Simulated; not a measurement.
# Geometry relaxation, with input and output: ThRhSi3

System: ThRhSi3 (I4mm, 5 atoms in the cell).
Method: DFT PBE, scalar-relativistic, plane waves, PAW, no spin polarisation.

The structure derives from a Materials Project entry. It belongs to a series of runs on one base structure; here: volume 18.230 Å³/atom. Figures and captions count atoms from 1; the log counts them from 0 in places.

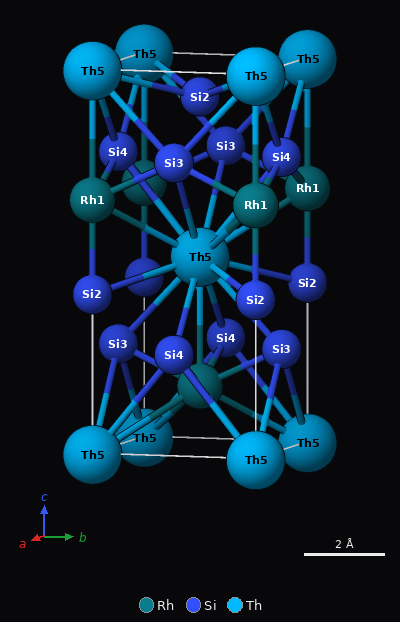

*The structure as given in the input (ball-and-stick view of the cell 2 times as large as that of the calculation, set on its symmetry axes, seen slightly off an axis; atoms are numbered from 1 in the order of the input).*

Input file:
```yaml
crystal:
  lattice:
    - [-2.1619589722, 2.1619589722, 4.875293853]
    - [2.1619589722, -2.1619589722, 4.875293853]
    - [2.1619589722, 2.1619589722, -4.875293853]
  atoms:
    - { symbol: Rh, position: [0.6591809814, 0.6591809814, 0.0] }
    - { symbol: Si, position: [0.413349148, 0.413349148, 0.0] }
    - { symbol: Si, position: [0.2629208049, 0.7629208049, 0.5] }
    - { symbol: Si, position: [0.7629208049, 0.2629208049, 0.5] }
    - { symbol: Th, position: [0.9956282708, 0.9956282708, 0.0] }
basis:
  ecutwfc: 420
  ecutrho_ratio: 4
kpoints:
  mp_grid: { grid: [6, 6, 6] }
hamiltonian:
  xc: pbe
scf:
  occupations: { method: gaussian, width: 0.05 }
output:
  forces: true
  stress: true
  eigenvalues: true
relax:
  f_tol: 0.04
  max_steps: 40
  cell: { stress_tol: 0.4, fix: [volume] }
```

Launched with:
```bash
dft run input.yaml --threads 8 --pin off --max-ram 12288MiB --backend cpu --events-out ev --progress --plain --runs-dir out
```

The program's output:
```
Engine: dft, aarch64-unknown-linux-gnu
Pseudopotentials: kind: paw
Pseudopotential: Rh, paw, valence charge 17, recommended cutoff 420 eV (normal), Rh.paw
Pseudopotential: Si, paw, valence charge 4, recommended cutoff 420 eV (normal), Si.paw
Pseudopotential: Th, paw, valence charge 12, recommended cutoff 420 eV (normal), Th.paw
Functional definition: PBE
  parameter kappa = 0.804
  parameter beta = 0.06672455060314922
  exchange = pbe_x(kappa = kappa, mu = beta*pi^2/3)
  correlation = pbe_c(beta = beta)
Crystal: 5 atoms, lattice volume = 91.150 Å³
Basis set: ecut = 420 eV, 1753 PW (Γ), exchange–correlation on 80×80×80 points (8 copies of the dense FFT grid, shifted against one another)
Bands: 26, of which v1, the nominal top of the filled ones, is band 21 counted from 1 (20 counted from 0)
Symmetry: 8 space group operations
Space group: I4mm (ITA 107), of the structure as read, at distance tolerance 4.5e-5 Å
k-points: 30 of 216 (time reversal used)
Non-local potential: Rh, projectors of the file, l = 0: 3, l = 1: 2, l = 2: 2, l = 3: 1
Non-local potential: Si, projectors of the file, l = 0: 2, l = 1: 2, l = 2: 2
Non-local potential: Th, projectors of the file, l = 0: 3, l = 1: 2, l = 2: 2, l = 3: 3
PAW form: soft (Blöchl's): semilocal exchange-correlation on the pseudo side does not see the compensation charge
PAW one-centre angular grid: Rh, 590 points (default); XC on 64 Gauss nodes
PAW one-centre angular grid: Si, 110 points (default); XC on 64 Gauss nodes
PAW one-centre angular grid: Th, 590 points (default); XC on 64 Gauss nodes
Initial density: superposition of atomic densities (neutral atoms: chi_scale 0, normalization atom), corrected by the library's trained network
Initial wavefunctions: pseudopotential atomic-orbital guess
Functional: x = pbe(κ = 0.804, μ = 0.2195149727645171), c = pbe(β = 0.06672455060314922)
SCF iter   1: F=—  HF=-21548.032263 eV  |F-HF|=—  |Δ(HF+E_count)|=         —  Δρ=4.59e-3  dr2=2.12e-2  ethr=1.77e-3  ⟨swp⟩=5.8  Hψ=3460  notcnv=0
preconditioner: auto → Kerker (q_TF=auto, 2.388 Å⁻¹)  [metal: Δε(μ)=0.045 eV  Ē_g=8.366 eV  σ=0.050 eV  W_gap=0.48  n_scr=14 (ndim 8)  ℏωp=21.7 eV  f_vac=0.000  D(μ)=2.91/eV (n_scr^D=14)]
SCF iter   2: F=—  HF=-21548.032203 eV  |F-HF|=—  |Δ(HF+E_count)|=   6.07e-5  Δρ=2.64e-3  dr2=6.55e-3  ethr=5.18e-5  ⟨swp⟩=1.8  Hψ=1198  notcnv=0
SCF iter   3: F=—  HF=-21548.032305 eV  |F-HF|=—  |Δ(HF+E_count)|=   1.02e-4  Δρ=1.53e-3  dr2=3.49e-3  ethr=1.60e-5  ⟨swp⟩=2.1  Hψ=1076  notcnv=0
SCF iter   4: F=—  HF=-21548.031927 eV  |F-HF|=—  |Δ(HF+E_count)|=   3.78e-4  Δρ=3.16e-4  dr2=1.16e-4  ethr=8.50e-6  ⟨swp⟩=2.0  Hψ=1007  notcnv=0
SCF iter   5: F=—  HF=-21548.031919 eV  |F-HF|=—  |Δ(HF+E_count)|=   8.71e-6  Δρ=1.50e-4  dr2=3.01e-5  ethr=2.83e-7  ⟨swp⟩=2.0  Hψ=1082  notcnv=0
SCF iter   6: F=—  HF=-21548.031902 eV  |F-HF|=—  |Δ(HF+E_count)|=   1.68e-5  Δρ=4.34e-5  dr2=2.43e-6  ethr=7.33e-8  ⟨swp⟩=2.4  Hψ=1013  notcnv=0  defer=2
SCF iter   7: F=-21548.031902 eV  HF=-21548.031902 eV  |F-HF|=1.50e-8  |Δ(HF+E_count)|=   1.73e-7  Δρ=6.82e-6  dr2=4.59e-8  ethr=2.44e-10  ⟨swp⟩=8.5  Hψ=4058  notcnv=0
SCF 1 converged in 7 iterations: F = -21548.031902 eV  dr2 = 4.59e-8
  greatest PAW one-centre occupation: 1.000 electrons in one spin orbital (limit 2), on the Rh atom at site 0 (counted from 0), in its partial waves of l = 0
relax step   1: F+E_penalty+E_count = -21548.03190157 eV  Δ(F+E_penalty+E_count) = +0.000e0 eV  max|allowed force component| = 2.412e-1 eV/Å  Δτ_max = 0.0000 Å  P = -3.039 GPa  Ω = 91.150 Å³  fix = [volume]  reactions: volume -3.039 GPa  (7 SCF iters, dr2 threshold 1.00e-7 eV, accepted)
Initial density: handed on by an earlier stage of this run
Initial wavefunctions: those handed on with the density
iter 1 solved again at ethr=4.59e-5 eV; its pass at ethr=3.10e-3 eV (dr2=1.88e-2 eV) is discarded
SCF iter   1: F=—  HF=-21548.040693 eV  |F-HF|=—  |Δ(HF+E_count)|=         —  Δρ=3.31e-3  dr2=1.87e-2  ethr=4.59e-5  ⟨swp⟩=1.3  Hψ=4719  notcnv=0
preconditioner: auto → none  [insulator: Δε(μ)=0.050 eV  Ē_g=8.361 eV  σ=0.050 eV  W_gap=0.52  n_scr=14 (ndim 8)  ℏωp=21.7 eV  f_vac=0.000  D(μ)=3.24/eV (n_scr^D=30)  ε∞_Penn≈7.7]
SCF iter   2: F=—  HF=-21548.036102 eV  |F-HF|=—  |Δ(HF+E_count)|=   4.59e-3  Δρ=1.29e-3  dr2=2.71e-3  ethr=4.57e-5  ⟨swp⟩=2.0  Hψ=1406  notcnv=0
SCF iter   3: F=—  HF=-21548.035417 eV  |F-HF|=—  |Δ(HF+E_count)|=   6.85e-4  Δρ=6.96e-4  dr2=2.19e-4  ethr=6.60e-6  ⟨swp⟩=2.0  Hψ=1243  notcnv=0
SCF iter   4: F=—  HF=-21548.035393 eV  |F-HF|=—  |Δ(HF+E_count)|=   2.38e-5  Δρ=2.28e-4  dr2=3.48e-5  ethr=5.34e-7  ⟨swp⟩=2.1  Hψ=1179  notcnv=0
SCF iter   5: F=—  HF=-21548.035394 eV  |F-HF|=—  |Δ(HF+E_count)|=   1.14e-6  Δρ=8.57e-5  dr2=1.29e-5  ethr=8.49e-8  ⟨swp⟩=2.0  Hψ=1149  notcnv=0
SCF iter   6: F=-21548.035392 eV  HF=-21548.035392 eV  |F-HF|=4.82e-8  |Δ(HF+E_count)|=   2.08e-6  Δρ=2.11e-5  dr2=2.46e-7  ethr=1.22e-9  ⟨swp⟩=4.9  Hψ=3737  notcnv=0
SCF 2 converged in 6 iterations: F = -21548.035392 eV  dr2 = 2.46e-7
relax step   2: F+E_penalty+E_count = -21548.03539223 eV  Δ(F+E_penalty+E_count) = -3.491e-3 eV  max|allowed force component| = 2.180e-1 eV/Å  Δτ_max = 0.0446 Å  P = -3.614 GPa  Ω = 91.150 Å³  energy of the carried Pulay correction = +7.993e-18 eV  fix = [volume]  reactions: volume -3.614 GPa  (6 SCF iters, dr2 threshold 5.00e-7 eV, accepted)
iter 1 solved again at ethr=1.03e-5 eV; its pass at ethr=3.10e-3 eV (dr2=4.22e-3 eV) is discarded
SCF iter   1: F=—  HF=-21548.041107 eV  |F-HF|=—  |Δ(HF+E_count)|=         —  Δρ=1.25e-3  dr2=4.35e-3  ethr=1.03e-5  ⟨swp⟩=2.2  Hψ=4678  notcnv=0
preconditioner: auto → Kerker (q_TF=auto, 2.388 Å⁻¹)  [metal: Δε(μ)=0.014 eV  Ē_g=8.346 eV  σ=0.050 eV  W_gap=0.15  n_scr=14 (ndim 8)  ℏωp=21.7 eV  f_vac=0.000  D(μ)=3.47/eV (n_scr^D=32)]
SCF iter   2: F=—  HF=-21548.040415 eV  |F-HF|=—  |Δ(HF+E_count)|=   6.91e-4  Δρ=7.10e-4  dr2=1.36e-3  ethr=1.03e-5  ⟨swp⟩=1.2  Hψ=798  notcnv=0
SCF iter   3: F=—  HF=-21548.040068 eV  |F-HF|=—  |Δ(HF+E_count)|=   3.47e-4  Δρ=5.23e-4  dr2=4.58e-4  ethr=3.32e-6  ⟨swp⟩=2.0  Hψ=1082  notcnv=0
SCF iter   4: F=—  HF=-21548.039998 eV  |F-HF|=—  |Δ(HF+E_count)|=   6.97e-5  Δρ=1.17e-4  dr2=2.57e-5  ethr=1.12e-6  ⟨swp⟩=2.0  Hψ=1033  notcnv=0
SCF iter   5: F=—  HF=-21548.039992 eV  |F-HF|=—  |Δ(HF+E_count)|=   6.69e-6  Δρ=4.64e-5  dr2=1.55e-6  ethr=6.26e-8  ⟨swp⟩=2.0  Hψ=1301  notcnv=0
SCF iter   6: F=-21548.039991 eV  HF=-21548.039991 eV  |F-HF|=8.44e-8  |Δ(HF+E_count)|=   6.63e-8  Δρ=9.92e-6  dr2=1.48e-7  ethr=1.22e-9  ⟨swp⟩=6.1  Hψ=3398  notcnv=0
SCF 3 converged in 6 iterations: F = -21548.039991 eV  dr2 = 1.48e-7
relax step   3: F+E_penalty+E_count = -21548.03999139 eV  Δ(F+E_penalty+E_count) = -4.599e-3 eV  max|allowed force component| = 3.582e-2 eV/Å  Δτ_max = 0.0137 Å  P = -3.655 GPa  Ω = 91.150 Å³  energy of the carried Pulay correction = -1.998e-17 eV  fix = [volume]  reactions: volume -3.655 GPa  (6 SCF iters, dr2 threshold 5.00e-7 eV, accepted)
Initial wavefunctions: pseudopotential atomic-orbital guess (no wavefunctions were taken with the density)
iter 1 solved again at ethr=6.18e-7 eV; its pass at ethr=3.10e-3 eV (dr2=2.53e-4 eV) is discarded
SCF iter   1: F=—  HF=-21548.039993 eV  |F-HF|=—  |Δ(HF+E_count)|=         —  Δρ=9.71e-6  dr2=1.48e-7  ethr=6.18e-7  ⟨swp⟩=3.0  Hψ=5479  notcnv=0
eigensolver tolerance schedule: the retry pair's looser diagonalisation over-reported the residual by 1711.20 of it (diagonalisation noise at 0.52 of the residual, at the tolerance the schedule requests for it); recorded, not acted on — ethr = c·dr2/N_el stays at c = 1.0e-1
preconditioner: auto → Kerker (q_TF=auto, 2.388 Å⁻¹)  [metal: Δε(μ)=0.037 eV  Ē_g=8.350 eV  σ=0.050 eV  W_gap=0.36  n_scr=14 (ndim 8)  ℏωp=21.7 eV  f_vac=0.000  D(μ)=3.50/eV (n_scr^D=32)]
SCF iter   2: F=—  HF=-21548.039992 eV  |F-HF|=—  |Δ(HF+E_count)|=   1.79e-6  Δρ=5.92e-6  dr2=5.70e-8  ethr=3.61e-10  ⟨swp⟩=3.2  Hψ=1661  notcnv=0
SCF iter   3: F=—  HF=-21548.039992 eV  |F-HF|=—  |Δ(HF+E_count)|=   2.09e-9  Δρ=4.07e-6  dr2=2.49e-8  ethr=1.39e-10  ⟨swp⟩=2.3  Hψ=1094  notcnv=0
SCF iter   4: F=-21548.039992 eV  HF=-21548.039992 eV  |F-HF|=9.71e-10  |Δ(HF+E_count)|=   2.66e-9  Δρ=9.55e-7  dr2=1.33e-9  ethr=7.80e-12  ⟨swp⟩=4.3  Hψ=3456  notcnv=0
SCF 4 converged in 4 iterations: F = -21548.039992 eV  dr2 = 1.33e-9
relax step   4: F+E_penalty+E_count = -21548.03999166 eV  Δ(F+E_penalty+E_count) = -2.745e-7 eV  max|allowed force component| = 3.595e-2 eV/Å  Δτ_max = 0.0000 Å  P = -3.656 GPa  Ω = 91.150 Å³  fix = [volume]  reactions: volume -3.656 GPa  stress off target by 1.16e-2 GPa on what of the cell is left free  SCF on the basis re-selected at this cell (its energy is not comparable with the rows above)  (4 SCF iters)
```

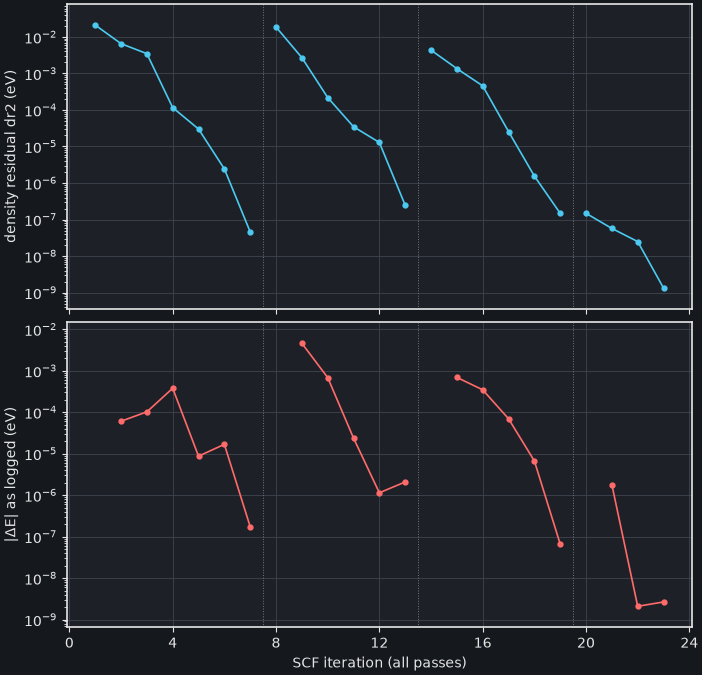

*Convergence of the self-consistent field: density residual dr2 and size of the energy change against the SCF iteration. The dotted lines part the SCF passes of the relaxation: geometry steps, rejected trials and re-solves on a re-selected basis.*

The passes take 7, 6, 6 and 4 iterations.

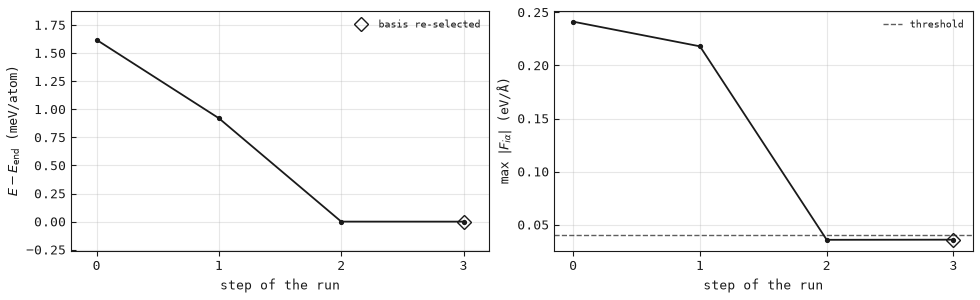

*Progress of the relaxation, step by step (the first geometry is step 0 here and step 1 in the log).*

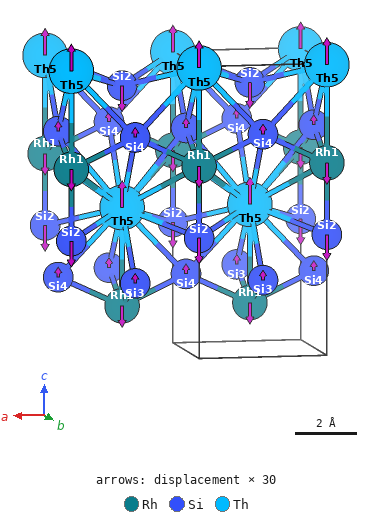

*The starting structure with the displacements as pink arrows, magnified 30 times (ball-and-stick view of the cell 2 times as large as that of the calculation, set on its symmetry axes, repeated 2 × 1 × 1, seen at an oblique angle).*

After 2 geometry steps the energy has fallen by 1.6 meV per atom. The largest force component goes from 0.24 to 0.036 eV/Å. The pressure goes from −3.04 to −3.66 GPa. Th5 moves most: 0.031 Å. By element the largest moves are Th 0.031 Å, Si 0.030 Å, Rh 0.025 Å. The lattice vectors keep their values. Among the contacts that change: Rh1–Th5 3.281 → 3.336 Å, Si2–Th5 3.161 → 3.177 Å, Rh1–Si3 2.387 → 2.403 Å, Si3–Th5 3.386 → 3.372 Å. Among the angles that change: Th5–Si2–Th5 150.6° → 148.5°. The space group stays I4mm (No. 107). A last SCF at the same geometry on a re-selected plane-wave basis shifts the energy by next to nothing (0.0 meV per atom). (Atoms are counted from 1 in the order of the input.)

```
basis re-selected at this cell: Δ(F+E_penalty+E_count) = -2.745e-7 eV, ΔP = -0.001 GPa vs the last step (what re-selecting the basis moved, of the pressure what is left beyond the Pulay correction that the steps carried, after the strain that the cell walked since its last selection, with what the two solves' SCF thresholds leave and, on support functions, any second-order correction that the steps lacked; it is no measure of the basis error at this ecutwfc). This SCF's stress stands 1.16e-2 GPa from its target on what of the cell is left free (relax.cell.stress_tol is 4.00e-1 GPa) and its largest allowed force component is 3.60e-2 eV/Å (relax.f_tol is 4.00e-2 eV/Å): within both
SCF converged after 4 iterations
Free energy (F): -21548.039992 eV
Harris-Foulkes:  -21548.039992 eV  (|F-HF|=9.71e-10)
Internal energy: -21548.035617 eV  (E = F + TS)
E sigma→0 (E₀):  -21548.037804 eV
Entropy (-TS):   -0.004374 eV (-0.875 meV/atom)
Fermi energy:    13.961252 eV
--- Per-component energies (eV) ---
  E_band       = -160.176564
  E_kinetic    = 923.981357
  E_local      = -3096.010935  (includes V_loc(G=0)·N_el)
  E_nonlocal   = 587.914290
  E_hartree    = 1174.734159
  E_xc         = -779.330869
  E_vxc        = -600.518540  (∫ρ·V_xc dr)
  E_paw        = -17173.557636  (= ΣΔE_a)
  E_vpaw       = -325.013448  (= ΣTr[D̂ρ^β])
  E_aug_tail   = 0.000921  (compensation charges beyond the density's cutoff)
  E_ewald      = -3185.766903
  E_smearing   = -0.004374  (= −TS)
  E_closure    = 0.000000  (closes the sum)
  Σ components = -21548.039992   (vs F -21548.039992, Δ=0.00e0)
--- Forces (eV/Å), atoms counted from 1 ---
  atom   1  Rh    -0.00000000    -0.00000000     0.03249917
  atom   2  Si    -0.00000000    -0.00000000     0.01771552
  atom   3  Si    -0.00000000     0.00000000    -0.03595409
  atom   4  Si     0.00000000    -0.00000000    -0.03595409
  atom   5  Th     0.00000000    -0.00000000     0.02168311
  max |Σ_I F_I| component: 1.04e-5 eV/Å
--- Stress (GPa, compression-positive) ---
       -3.661831       0.000000      -0.000000
        0.000000      -3.661831       0.000000
       -0.000000       0.000000      -3.644481
  P = ⅓ Tr σ = -3.6560 GPa (-36.560 kbar)
--- Band table (eV; the first three rows and the last of 30) ---
  k-point 0: bands = ["-64.8621", "-32.7945", "-32.7858", "-32.7858", "-25.8022", "-3.9172", "-3.6825", "-3.6825", "2.1816", "7.3834", "7.4178", "8.7962", "8.7962", "10.1891", "10.2050", "10.8222", "11.2111", "12.0048", "12.0048", "13.6021", "13.6021", "14.7278", "14.8870", "15.4914", "15.7084", "15.7084"]
  k-point 1: bands = ["-64.8621", "-32.7943", "-32.7863", "-32.7863", "-25.7985", "-3.9021", "-3.7791", "-3.7514", "2.6992", "6.5787", "7.2619", "8.5460", "9.2241", "10.4139", "10.6894", "11.0199", "11.0952", "11.7825", "12.1843", "12.6229", "13.3152", "14.9581", "15.3446", "15.5403", "15.5762", "15.6957"]
  k-point 2: bands = ["-64.8621", "-32.7941", "-32.7872", "-32.7872", "-25.7914", "-3.9337", "-3.8853", "-3.8595", "3.8936", "5.6902", "6.6251", "8.6677", "9.5395", "9.9378", "10.0877", "10.8400", "11.5158", "11.8376", "11.8655", "12.0947", "14.8997", "15.0540", "15.3726", "15.5672", "15.8159", "16.0058"]
  k-point 29: bands = ["-64.8621", "-32.7947", "-32.7859", "-32.7859", "-25.8012", "-4.0549", "-3.6889", "-3.6889", "3.1939", "5.9572", "7.0581", "9.2679", "9.2679", "9.3627", "10.8930", "11.2270", "11.2270", "11.3227", "13.1857", "14.2347", "14.2347", "14.8962", "14.9747", "15.3212", "15.6545", "15.7555"]
--- Relaxed structure (3 steps of the walk, 3 accepted, 1 SCFs on fresh bases) ---
  F+E_penalty+E_count = -21548.03999166 eV   max|allowed force component| = 3.595e-2 eV/Å   (the final SCF, on the basis selected at the relaxed cell)
  cell:  # Å, volume = 91.1498 Å³
    - [-2.1620285338423115, 2.1620285338423115, 4.874980140219459]
    - [2.1620285338423115, -2.1620285338423115, 4.874980140219459]
    - [2.1620285338423115, 2.1620285338423115, -4.874980140219459]
  atoms:
    - { symbol: Rh, position: [0.6566261068057335, 0.6566261068057335, -1.133908528017585e-18] }
    - { symbol: Si, position: [0.41029471299314496, 0.41029471299314496, -1.3473237907027713e-18] }
    - { symbol: Si, position: [0.26414091232264225, 0.7641409123226423, 0.5] }
    - { symbol: Si, position: [0.7641409123226423, 0.26414091232264225, 0.5] }
    - { symbol: Th, position: [0.9987973655558375, 0.9987973655558375, 1.3663468992928106e-18] }
```

Trajectory as extended XYZ (Å, eV, eV/Å), 4 frames, from step=1 to step=4:
```
5
Lattice="-2.1620 2.1620 4.8753 2.1620 -2.1620 4.8753 2.1620 2.1620 -4.8753" Properties=species:S:1:pos:R:3:forces:R:3 step=1 energy=-21548.03190 pressure_GPa=-3.04
Rh    0.0000    0.0000    6.4274    0.0000   0.0000  -0.2412
Si    0.0000    0.0000    4.0304    0.0000   0.0000  -0.1409
Si    2.1620    0.0000    2.5636    0.0000   0.0000   0.0992
Si    0.0000    2.1620    2.5636    0.0000   0.0000   0.0992
Th    0.0000    0.0000    9.7080    0.0000   0.0000   0.1836
5
Lattice="-2.1574 2.1574 4.8958 2.1574 -2.1574 4.8958 2.1574 2.1574 -4.8958" Properties=species:S:1:pos:R:3:forces:R:3 step=2 energy=-21548.03539 pressure_GPa=-3.61
Rh    0.0000    0.0000    6.4297    0.0000   0.0000  -0.0168
Si    0.0000    0.0000    4.0290    0.0000   0.0000  -0.0902
Si    2.1574    0.0000    2.5735    0.0000   0.0000   0.1625
Si    0.0000    2.1574    2.5735    0.0000   0.0000   0.1625
Th    0.0000    0.0000    9.7935    0.0000   0.0000  -0.2180
5
Lattice="-2.1620 2.1620 4.8750 2.1620 -2.1620 4.8750 2.1620 2.1620 -4.8750" Properties=species:S:1:pos:R:3:forces:R:3 step=3 energy=-21548.03999 pressure_GPa=-3.65
Rh    0.0000    0.0000    6.4021    0.0000   0.0000   0.0325
Si    0.0000    0.0000    4.0004    0.0000   0.0000   0.0176
Si    2.1620    0.0000    2.5754    0.0000   0.0000  -0.0359
Si    0.0000    2.1620    2.5754    0.0000   0.0000  -0.0359
Th    0.0000    0.0000    9.7382    0.0000   0.0000   0.0214
5
Lattice="-2.1620 2.1620 4.8750 2.1620 -2.1620 4.8750 2.1620 2.1620 -4.8750" Properties=species:S:1:pos:R:3:forces:R:3 step=4 energy=-21548.03999 pressure_GPa=-3.66
Rh    0.0000    0.0000    6.4021    0.0000   0.0000   0.0325
Si    0.0000    0.0000    4.0004    0.0000   0.0000   0.0177
Si    2.1620    0.0000    2.5754    0.0000   0.0000  -0.0360
Si    0.0000    2.1620    2.5754    0.0000   0.0000  -0.0360
Th    0.0000    0.0000    9.7382    0.0000   0.0000   0.0217
```

Results in brief:

```json
{"quantity": "outcome", "value": "converged"}
{"quantity": "space group (tolerance 0.01 Å)", "value": "I4mm (107)"}
{"quantity": "electrons treated", "value": "41"}
{"quantity": "free energy", "value": "−21548.0400 eV"}
{"quantity": "Fermi energy", "value": "13.961 eV"}
{"quantity": "gap on the k-point mesh", "value": "none (metallic)"}
{"quantity": "pressure", "value": "−3.66 GPa"}
{"quantity": "final volume", "value": "91.15 Å³"}
{"quantity": "largest force (length of the vector) at the end", "value": "0.036 eV/Å"}
{"quantity": "final cell", "value": "a = 5.754 Å, b = 5.754 Å, c = 5.754 Å, α = 135.86°, β = 135.86°, γ = 64.19°"}
{"quantity": "hardware", "value": "8 threads of Arm Neoverse V2, 24 GiB of memory available, shared host"}
{"quantity": "wall time", "value": "4.8 s (CPU time 34 s)"}
{"quantity": "peak memory", "value": "0.52 GiB"}
```

Notes:

Spin–orbit coupling is left out, which matters for Th.
